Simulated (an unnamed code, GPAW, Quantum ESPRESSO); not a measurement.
# Angle-resolved view of monolayer PdS2, part 4 of 7

Aim: the bands that angle-resolved photoemission would see on monolayer PdS2, and the vacuum level. Spin–orbit coupling is left out of the bands unless a step names it.

unnamed code, Quantum ESPRESSO 7.5 and GPAW 26.7.0; DFT, PBEsol, plane-wave PAW, default files, scalar-relativistic (the session's first sound run).

So far, gap on the k-mesh (eV): step 3 (relaxation, PBEsol) 1.40; step 4 (bands by layer, PBEsol) 1.39; step 5 (Quantum ESPRESSO: self-consistent run) 1.39.

**7. Projected DOS and spectra**

Level of this step: DFT, PBEsol, plane waves, ultrasoft GBRV pseudopotentials, scalar-relativistic (Quantum ESPRESSO).

projwfc.x splits the states by atom and shell, which the spectra need, since each shell has its own cross section.

Contents of projwfc.in:

```
&projwfc
  prefix = 'pes'
  outdir = './tmp'
  filpdos = 'pes'
  ngauss = 0
  degauss = 0.00882
  DeltaE = 0.05
  Emin = -31.54
  Emax = 10.46
/
```

On the command line:

```sh
$ OMP_NUM_THREADS=1 mpirun -n 4 projwfc.x -in projwfc.in > projwfc.out
```

The program printed:

```text
[banner, memory and clock lines left out]
Program PROJWFC v.7.5 starts

          URL

     ./tmp/pes.save/

     IMPORTANT: XC functional enforced from input :
     Exchange-correlation= PBESOL
                           (   1   4  10   8   0   0   0)
     Any further DFT definition will be discarded
     Please, verify this is what you really want

     negative rho (up, down):  1.595E-01 0.000E+00

     Gaussian broadening (read from input): ngauss,degauss=   0    0.008820

     Calling projwave ....
     one sub-group per band group will be used

     linear algebra parallelized on   4 procs

  Problem Sizes
  natomwfc =           40
  nx       =           20
  nbnd     =           37
  nkstot   =           16
  npwx     =         3452
  nkb      =          108

     Atomic states used for projection
     (read from pseudopotential files):

     state #   1: atom   1 (S  ), wfc  1 (l=0 m= 1)
     state #   2: atom   1 (S  ), wfc  2 (l=1 m= 1)
     state #   3: atom   1 (S  ), wfc  2 (l=1 m= 2)
     state #   4: atom   1 (S  ), wfc  2 (l=1 m= 3)
     state #   5: atom   2 (S  ), wfc  1 (l=0 m= 1)
     state #   6: atom   2 (S  ), wfc  2 (l=1 m= 1)
     state #   7: atom   2 (S  ), wfc  2 (l=1 m= 2)
     state #   8: atom   2 (S  ), wfc  2 (l=1 m= 3)
     state #   9: atom   3 (Pd ), wfc  1 (l=1 m= 1)
     state #  10: atom   3 (Pd ), wfc  1 (l=1 m= 2)
     state #  11: atom   3 (Pd ), wfc  1 (l=1 m= 3)
     state #  12: atom   3 (Pd ), wfc  2 (l=2 m= 1)
     state #  13: atom   3 (Pd ), wfc  2 (l=2 m= 2)
     state #  14: atom   3 (Pd ), wfc  2 (l=2 m= 3)
     state #  15: atom   3 (Pd ), wfc  2 (l=2 m= 4)
     state #  16: atom   3 (Pd ), wfc  2 (l=2 m= 5)
     state #  17: atom   3 (Pd ), wfc  3 (l=0 m= 1)
     state #  18: atom   3 (Pd ), wfc  4 (l=1 m= 1)
     state #  19: atom   3 (Pd ), wfc  4 (l=1 m= 2)
     state #  20: atom   3 (Pd ), wfc  4 (l=1 m= 3)
     state #  21: atom   4 (Pd ), wfc  1 (l=1 m= 1)
     state #  22: atom   4 (Pd ), wfc  1 (l=1 m= 2)
     state #  23: atom   4 (Pd ), wfc  1 (l=1 m= 3)
     state #  24: atom   4 (Pd ), wfc  2 (l=2 m= 1)
     state #  25: atom   4 (Pd ), wfc  2 (l=2 m= 2)
     state #  26: atom   4 (Pd ), wfc  2 (l=2 m= 3)
     state #  27: atom   4 (Pd ), wfc  2 (l=2 m= 4)
     state #  28: atom   4 (Pd ), wfc  2 (l=2 m= 5)
     state #  29: atom   4 (Pd ), wfc  3 (l=0 m= 1)
     state #  30: atom   4 (Pd ), wfc  4 (l=1 m= 1)
     state #  31: atom   4 (Pd ), wfc  4 (l=1 m= 2)
     state #  32: atom   4 (Pd ), wfc  4 (l=1 m= 3)
     state #  33: atom   5 (S  ), wfc  1 (l=0 m= 1)
     state #  34: atom   5 (S  ), wfc  2 (l=1 m= 1)
     state #  35: atom   5 (S  ), wfc  2 (l=1 m= 2)
     state #  36: atom   5 (S  ), wfc  2 (l=1 m= 3)
     state #  37: atom   6 (S  ), wfc  1 (l=0 m= 1)
     state #  38: atom   6 (S  ), wfc  2 (l=1 m= 1)
     state #  39: atom   6 (S  ), wfc  2 (l=1 m= 2)
     state #  40: atom   6 (S  ), wfc  2 (l=1 m= 3)

 k =   0.0000000000  0.0000000000  0.0000000000
==== e(   1) =   -52.51506 eV ====
     psi = 0.385*[#  10]+0.385*[#  22]+0.066*[#   9]+0.066*[#  21]+0.045*[#  11]
          +0.045*[#  23]+0.001*[#   3]+0.001*[#   7]+0.001*[#  35]+0.001*[#  39]

    |psi|^2 = 1.000
==== e(   2) =   -52.51093 eV ====
     psi = 0.367*[#  10]+0.367*[#  22]+0.066*[#   9]+0.066*[#  21]+0.060*[#  11]
          +0.060*[#  23]+0.002*[#  19]+0.002*[#  31]+0.001*[#   4]+0.001*[#   8]
          +0.001*[#  36]+0.001*[#  40]
    |psi|^2 = 1.000
==== e(   3) =   -52.47045 eV ====
     psi = 0.426*[#  11]+0.426*[#  23]+0.070*[#  10]+0.070*[#  22]
    |psi|^2 = 1.000
==== e(   4) =   -52.46597 eV ====
     psi = 0.440*[#  11]+0.440*[#  23]+0.053*[#  10]+0.053*[#  22]+0.002*[#  20]
          +0.002*[#  32]+0.001*[#   3]+0.001*[#   7]+0.001*[#  35]+0.001*[#  39]

    |psi|^2 = 1.000
==== e(   5) =   -51.64227 eV ====
     psi = 0.433*[#   9]+0.433*[#  21]+0.057*[#  10]+0.057*[#  22]+0.009*[#  11]
          +0.009*[#  23]
    |psi|^2 = 1.000
==== e(   6) =   -51.64140 eV ====
     psi = 0.433*[#   9]+0.433*[#  21]+0.057*[#  10]+0.057*[#  22]+0.009*[#  11]
          +0.009*[#  23]
    |psi|^2 = 1.000
==== e(   7) =   -17.76280 eV ====
     psi = 0.176*[#   1]+0.176*[#   5]+0.176*[#  33]+0.176*[#  37]+0.098*[#  17]
          +0.098*[#  29]+0.012*[#   2]+0.012*[#   6]+0.012*[#  34]+0.012*[#  38]
          +0.010*[#  12]+0.010*[#  24]+0.004*[#   4]+0.004*[#   8]+0.004*[#  36]
          +0.004*[#  40]+0.003*[#  13]+0.003*[#  25]+0.002*[#   3]+0.002*[#   7]
          +0.002*[#  35]+0.002*[#  39]
    |psi|^2 = 0.997
==== e(   8) =   -16.82336 eV ====
     psi = 0.196*[#   1]+0.196*[#   5]+0.196*[#  33]+0.196*[#  37]+0.039*[#  15]
          +0.039*[#  27]+0.011*[#   2]+0.011*[#   6]+0.011*[#  34]+0.011*[#  38]
          +0.009*[#   4]+0.009*[#   8]+0.009*[#  36]+0.009*[#  40]+0.009*[#   3]
          +0.009*[#   7]+0.009*[#  35]+0.009*[#  39]+0.006*[#  16]+0.006*[#  28]
          +0.003*[#  14]+0.003*[#  26]
    |psi|^2 = 0.996
==== e(   9) =   -13.46201 eV ====
     psi = 0.182*[#   1]+0.182*[#   5]+0.182*[#  33]+0.182*[#  37]+0.052*[#  19]
          +0.052*[#  31]+0.035*[#  18]+0.035*[#  30]+0.012*[#   3]+0.012*[#   7]
          +0.012*[#  35]+0.012*[#  39]+0.007*[#  20]+0.007*[#  32]+0.005*[#   2]
          +0.005*[#   6]+0.005*[#  34]+0.005*[#  38]+0.003*[#   4]+0.003*[#   8]
          +0.003*[#  36]+0.003*[#  40]+0.001*[#  10]+0.001*[#  22]
    |psi|^2 = 0.997
==== e(  10) =   -13.03432 eV ====
     psi = 0.194*[#   1]+0.194*[#   5]+0.194*[#  33]+0.194*[#  37]+0.069*[#  20]
          +0.069*[#  32]+0.013*[#   4]+0.013*[#   8]+0.013*[#  36]+0.013*[#  40]
          +0.007*[#  19]+0.007*[#  31]+0.002*[#   3]+0.002*[#   7]+0.002*[#  35]
          +0.002*[#  39]+0.002*[#   2]+0.002*[#   6]+0.002*[#  34]+0.002*[#  38]
          +0.001*[#  11]+0.001*[#  23]
    |psi|^2 = 0.997
==== e(  11) =    -8.88795 eV ====
     psi = 0.144*[#  16]+0.144*[#  28]+0.092*[#   4]+0.092*[#   8]+0.092*[#  36]
          +0.092*[#  40]+0.047*[#  14]+0.047*[#  26]+0.040*[#   3]+0.040*[#   7]
[...]
+0.004*[#  15]+0.004*[#  27]+0.001*[#  17]+0.001*[#  29]
    |psi|^2 = 0.991
==== e(  12) =    -7.75226 eV ====
     psi = 0.103*[#   3]+0.103*[#   7]+0.103*[#  35]+0.103*[#  39]+0.102*[#  13]
[...]
+0.001*[#  37]
    |psi|^2 = 0.990
==== e(  13) =    -7.52413 eV ====
     psi = 0.164*[#  15]+0.164*[#  27]+0.092*[#   4]+0.092*[#   8]+0.092*[#  36]
[...]
+0.013*[#  29]+0.002*[#  13]+0.002*[#  25]
    |psi|^2 = 0.990
==== e(  14) =    -7.08129 eV ====
     psi = 0.090*[#   3]+0.090*[#   7]+0.090*[#  35]+0.090*[#  39]+0.079*[#  13]
[...]
+0.028*[#  26]+0.021*[#  16]+0.021*[#  28]
[...]
+0.001*[#  26]
[...]
+0.002*[#  28]
[...]
k =   0.0000000000  0.1632295605  0.0000000000
[...]
+0.001*[#  36]+0.001*[#  40]
[...]
psi = 0.428*[#  11]+0.428*[#  23]+0.068*[#  10]+0.068*[#  22]
[...]
+0.009*[#  23]
[...]
+0.009*[#  23]
[...]
+0.002*[#   3]+0.002*[#   7]+0.002*[#  35]+0.002*[#  39]
[...]
+0.005*[#  16]+0.005*[#  28]+0.003*[#  14]+0.003*[#  26]
[...]
+0.001*[#  11]+0.001*[#  23]
[...]
+0.001*[#  31]
[...]
+0.012*[#  19]+0.012*[#  31]+0.001*[#  12]+0.001*[#  24]
[...]
+0.001*[#  24]
[...]
+0.001*[#  16]+0.001*[#  18]+0.001*[#  28]+0.001*[#  30]
[...]
+0.003*[#  33]+0.003*[#  37]+0.003*[#  19]+0.003*[#  31]
[...]
+0.001*[#  10]+0.001*[#  22]
[...]
+0.001*[#  37]
[...]
+0.006*[#  33]+0.006*[#  37]+0.002*[#  18]+0.002*[#  30]
[...]
+0.001*[#  31]
[...]
+0.002*[#   5]+0.002*[#  33]+0.002*[#  37]
[...]
+0.002*[#  17]+0.002*[#  29]
[...]
+0.001*[#  20]+0.001*[#  32]
[...]
+0.001*[#  31]
[...]
+0.006*[#  39]
[...]
+0.001*[#   5]+0.001*[#  33]+0.001*[#  37]
[...]
+0.002*[#  32]+0.001*[#  18]+0.001*[#  30]
[...]
+0.002*[#  12]+0.002*[#  24]+0.001*[#  19]+0.001*[#  31]
[...]
+0.001*[#  16]+0.001*[#  28]
[...]
+0.002*[#   5]+0.002*[#  33]+0.002*[#  37]
[...]
k =   0.0000000000  0.3264591209  0.0000000000
[...]
psi = 0.431*[#  11]+0.431*[#  23]+0.065*[#  10]+0.065*[#  22]
[...]
psi = 0.439*[#  11]+0.439*[#  23]+0.056*[#  10]+0.056*[#  22]
[...]
+0.002*[#  34]+0.002*[#  38]
[...]
+0.001*[#  19]+0.001*[#  31]
[...]
+0.003*[#  38]+0.003*[#  19]+0.003*[#  31]
[...]
+0.001*[#  33]+0.001*[#  37]
[...]
+0.002*[#  31]+0.001*[#  15]+0.001*[#  27]
[...]
+0.003*[#  28]+0.002*[#  18]+0.002*[#  30]
[...]
k =   0.0000000000 -0.4896886814  0.0000000000
[...]
psi = 0.436*[#  11]+0.436*[#  23]+0.060*[#  10]+0.060*[#  22]
[...]
psi = 0.436*[#  11]+0.436*[#  23]+0.060*[#  10]+0.060*[#  22]
[...]
+0.002*[#  25]+0.001*[#  18]+0.001*[#  30]
[...]
+0.002*[#  25]+0.001*[#  18]+0.001*[#  30]
[...]
+0.003*[#   5]+0.003*[#  33]+0.003*[#  37]
[...]
+0.003*[#   5]+0.003*[#  33]+0.003*[#  37]
[...]
k =   0.1666666667  0.0000000000  0.0000000000
[...]
psi = 0.427*[#  11]+0.427*[#  23]+0.068*[#  10]+0.068*[#  22]
[...]
+0.001*[#   5]+0.001*[#  33]+0.001*[#  37]
[...]
+0.002*[#  30]+0.001*[#  20]+0.001*[#  32]
[...]
+0.003*[#  24]+0.002*[#  16]+0.002*[#  28]
[...]
k =   0.1666666667  0.1632295605  0.0000000000
[...]
psi = 0.429*[#  11]+0.429*[#  23]+0.067*[#  10]+0.067*[#  22]
[...]
+0.002*[#  26]+0.001*[#  18]+0.001*[#  30]
[...]
+0.030*[#  27]+0.014*[#   1]+0.014*[#   5]+0.014*
[... cut ...]
[...]
+0.002*[#  19]+0.002*[#  31]
[...]
+0.001*[#  30]
[...]
+0.005*[#  33]+0.005*[#  37]+0.002*[#  19]+0.002*[#  31]
[...]
+0.004*[#  31]
[...]
+0.002*[#   1]+0.002*[#   5]+0.002*[#  33]+0.002*[#  37]
[...]
+0.002*[#  18]+0.002*[#  30]
[...]
+0.003*[#  33]+0.003*[#  37]
[...]
+0.002*[#  13]+0.002*[#  25]
[...]
+0.004*[#  12]+0.004*[#  24]+0.001*[#  17]+0.001*[#  29]
[...]
+0.001*[#  19]+0.001*[#  31]
[...]
+0.004*[#  16]+0.004*[#  28]+0.001*[#  13]+0.001*[#  25]
[...]
+0.003*[#  25]+0.002*[#  20]+0.002*[#  32]
[...]
+0.004*[#  27]+0.003*[#  16]+0.003*[#  28]
[...]
+0.001*[#  28]
[...]
+0.001*[#  24]
[...]
k =   0.3333333333 -0.4896886814  0.0000000000
[...]
+0.053*[#  23]
[...]
+0.053*[#  23]
[...]
psi = 0.434*[#  11]+0.434*[#  23]+0.061*[#  10]+0.061*[#  22]
[...]
psi = 0.434*[#  11]+0.434*[#  23]+0.061*[#  10]+0.061*[#  22]
[...]
+0.009*[#  23]
[...]
+0.009*[#  23]
[...]
+0.002*[#  27]+0.001*[#  12]+0.001*[#  24]
[...]
+0.002*[#  27]+0.001*[#  12]+0.001*[#  24]
[...]
+0.002*[#  34]+0.002*[#  38]+0.001*[#  20]+0.001*[#  32]
[...]
+0.002*[#  34]+0.002*[#  38]+0.001*[#  20]+0.001*[#  32]
[...]
|psi|^2 = 0.993
==== e(  13) =    -7.20019 eV ====
     psi = 0.059*[#   3]+0.059*[#   7]+0.059*[#  35]+0.059*[#  39]+0.055*[#  16]
[...]
+0.002*[#  12]+0.002*[#  24]
    |psi|^2 = 0.991
==== e(  14) =    -7.20019 eV ====
     psi = 0.059*[#   3]+0.059*[#   7]+0.059*[#  35]+0.059*[#  39]+0.055*[#  16]
[...]
+0.002*[#  12]+0.002*[#  24]
    |psi|^2 = 0.991
==== e(  15) =    -6.94037 eV ====
     psi = 0.099*[#   2]+0.099*[#   6]+0.099*[#  34]+0.099*[#  38]+0.040*[#  16]
[...]
+0.003*[#  20]+0.003*[#  32]+0.002*[#  17]+0.002*[#  29]
    |psi|^2 = 0.993
==== e(  16) =    -6.94037 eV ====
     psi = 0.099*[#   2]+0.099*[#   6]+0.099*[#  34]+0.099*[#  38]+0.040*[#  16]
[...]
+0.003*[#  20]+0.003*[#  32]+0.002*[#  17]+0.002*[#  29]
    |psi|^2 = 0.993
==== e(  17) =    -5.14590 eV ====
     psi = 0.216*[#  16]+0.216*[#  28]+0.078*[#  14]+0.078*[#  26]+0.059*[#  15]
[...]
|psi|^2 = 0.989
==== e(  18) =    -5.14590 eV ====
     psi = 0.216*[#  16]+0.216*[#  28]+0.078*[#  14]+0.078*[#  26]+0.059*[#  15]
[...]
|psi|^2 = 0.989
==== e(  19) =    -4.53263 eV ====
     psi = 0.190*[#  13]+0.190*[#  25]+0.062*[#   4]+0.062*[#   8]+0.062*[#  36]
[...]
+0.017*[#  32]+0.013*[#  15]+0.013*[#  27]+0.010*[#   2]+0.010*[#   6]
          +0.010*[#  34]+0.010*[#  38]+0.009*[#   1]+0.009*[#   5]+0.009*[#  33]
          +0.009*[#  37]+0.005*[#  18]+0.005*[#  30]+0.004*[#  19]+0.004*[#  31]
          +0.003*[#  12]+0.003*[#  24]
    |psi|^2 = 0.992
==== e(  20) =    -4.53263 eV ====
     psi = 0.190*[#  13]+0.190*[#  25]+0.062*[#   4]+0.062*[#   8]+0.062*[#  36]
          +0.062*[#  40]+0.032*[#   3]+0.032*[#   7]+0.032*[#  35]+0.032*[#  39]
          +0.019*[#  14]+0.019*[#  26]+0.019*[#  16]+0.019*[#  28]+0.017*[#  20]
          +0.017*[#  32]+0.013*[#  15]+0.013*[#  27]+0.010*[#   2]+0.010*[#   6]
          +0.010*[#  34]+0.010*[#  38]+0.009*[#   1]+0.009*[#   5]+0.009*[#  33]
          +0.009*[#  37]+0.005*[#  18]+0.005*[#  30]+0.004*[#  19]+0.004*[#  31]
          +0.003*[#
```

Numbers from this step:

```
gap from the DOS mesh                          : 1.391 eV
share of occupied states in no projected shell : 0.0074 of the occupied states in the window
```

This run's widths, added to any smearing of the DOS itself: Gaussian 0.1 eV, Lorentzian 0.2 eV plus 0.08 an eV of depth. Intensity against binding energy, zero at the valence-band maximum; values in % of the maximum within 13 eV:

| binding energy (eV) | 21.2 eV | 40.8 eV | 60 eV | 1486.7 eV | 5950 eV |
| --- | --- | --- | --- | --- | --- |
| 0 | 29.5 | 15.8 | 18.6 | 18.6 | 19.7 |
| 2 | 88.5 | 90.1 | 89.7 | 89.4 | 86.9 |
| 4 | 42.2 | 25.6 | 29.1 | 29.3 | 30.9 |
| 6 | 33.4 | 16.9 | 20.3 | 20.4 | 22.2 |
| 8 | 3.33 | 2.02 | 2.45 | 2.89 | 4.58 |
| 10 | 0.987 | 1.46 | 2.10 | 4.15 | 11.4 |
| 12 | - | 4.13 | 6.37 | 14.5 | 43.1 |
| 14 | - | 1.77 | 2.98 | 7.27 | 22.3 |
| 16 | - | 1.47 | 2.59 | 6.60 | 20.8 |

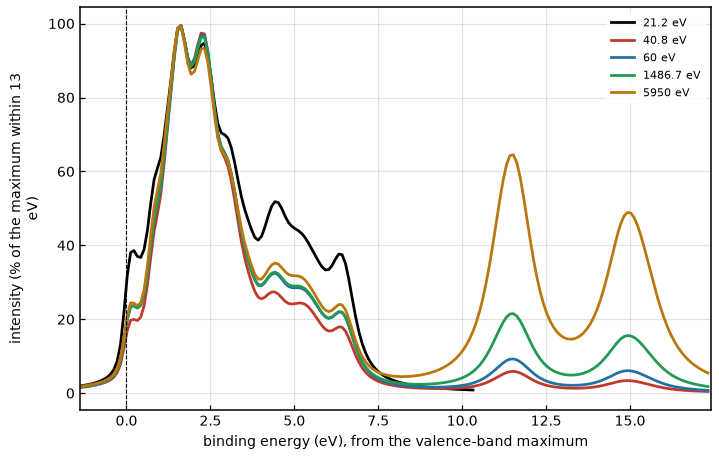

Intensity, plotted against binding energy.

Spectra as before, but with a recipe of its own (widths, and in some runs the light), which changes peak heights and what is resolved: Gaussian 0.1 eV, Lorentzian 0.2 eV plus 0.08 times the binding energy, linear light, analyser at 30°, emission 30° from the normal, Fermi edge at 300 K; some photon energies differ too.

[end of part 4 of 7]

[Logs are printed without paths, hosts, clocks, repeated set-up lines and the standing remarks that a program may print on its own settings, such as how far it seeks lower states.]

[Hosts, paths, dates, database ids (printed as entryN), source tags and the programs' standing remarks are cut or masked in the printed files.]

[Maps of the electrostatic potential energy from the unnamed code leave out the sawtooth potential of an applied field or a dipole correction, so their vacuum need not be flat; work functions include it.]
